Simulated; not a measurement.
# Formation energy of Ga_Sr in SrO

Ga on a Sr site (Ga_Sr) in SrO (Fm3̄m), in a supercell of 54 atoms. The total energies were computed with r²SCAN. Formation energies are given with chemical potentials of the pure elements. For Sr that is the Sr-rich limit. Other conditions shift all charge states alike, by an amount that depends on the compounds of Ga too. Each straight piece belongs to one charge state, whose charge is the slope; dots mark the transition levels.

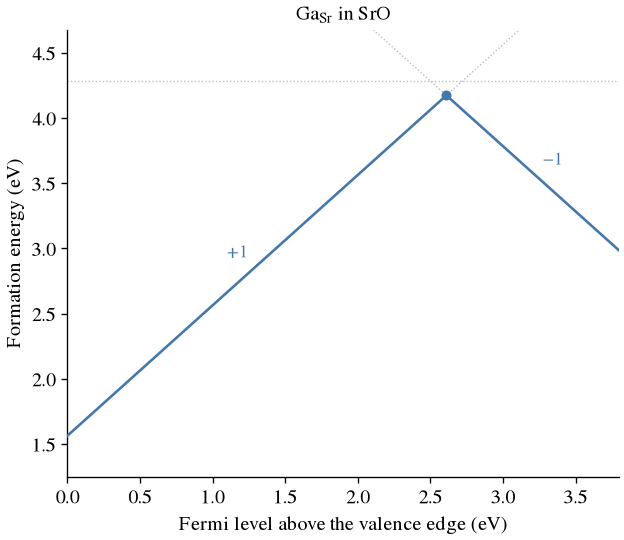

From the valence edge to the conduction edge the lowest charge state goes +1 → −1. The transition level is ε(+1/−1) = 2.61 eV, counted from the valence edge. 0 is never the lowest state: the defect goes from +1 straight to −1, which is called negative-U behaviour.

| charge state | formation energy at the valence edge (eV) | at the conduction edge (eV) |
| --- | --- | --- |
| +1 | 1.56 | 5.36 |
| 0 | 4.28 | 4.28 |
| −1 | 6.78 | 2.98 |

Charge states from +1 to −1 were run. Charged states carry corrections for the periodic images and the potential's zero, of up to 0.24 eV. The gap is 3.80 eV in r²SCAN, as a rule still less than the measured one. Ga is taken from the pure element. If one of its compounds is more stable under these conditions, the defect costs more, by the same amount in every charge state.

Measured cost of this study's runs, whether or not they are used above, all on 4 threads of Arm Neoverse V1, shared host:

| run | level | formula | atoms | charge | k-mesh | cutoff | runs | wall time |
| --- | --- | --- | --- | --- | --- | --- | --- | --- |
| relaxation of atoms | r2SCAN | Sr26GaO27 | 54 | -1 | 1×1×1 | 500 eV | 1 | 5 min |
| relaxation of atoms | r2SCAN, spin-polarised | Sr26GaO27 | 54 | 0 | 1×1×1 | 500 eV | 1 | 8.4 min |
| relaxation of atoms | r2SCAN | Sr26GaO27 | 54 | +1 | 1×1×1 | 500 eV | 1 | 3.3 min |
| SCF | r2SCAN | SrO | 54 | 0 | 1×1×1 | 500 eV | 1 | 21 s |
| SCF and bands | r2SCAN | SrO | 2 | 0 | 9×9×9 | 500 eV | 2 | 1.5 s each |
| SCF, from a saved state | r2SCAN | Sr26GaO27 | 54 | -1 | 2×2×2 | 500 eV | 1 | 2.5 min |
| SCF, from a saved state | r2SCAN, spin-polarised | Sr26GaO27 | 54 | 0 | 2×2×2 | 500 eV | 2 | 6.2 to 6.4 min each |
| SCF and fields at the nuclei, from a saved state | r2SCAN, spin-polarised | Sr26GaO27 | 54 | 0 | 2×2×2 | 500 eV | 1 | 5.7 min |
| SCF, from a saved state | r2SCAN | Sr26GaO27 | 54 | +1 | 2×2×2 | 500 eV | 1 | 2.6 min |
| SCF | r2SCAN | SrO | 54 | 0 | 2×2×2 | 500 eV | 1 | 36 s |
| place-levels (post-processing) | r2SCAN | Sr26GaO27 | 54 | 0 | – | – | 1 | 0.4 s |

Each time is that of one step. Some steps read the files of earlier runs, which need not all be listed here.
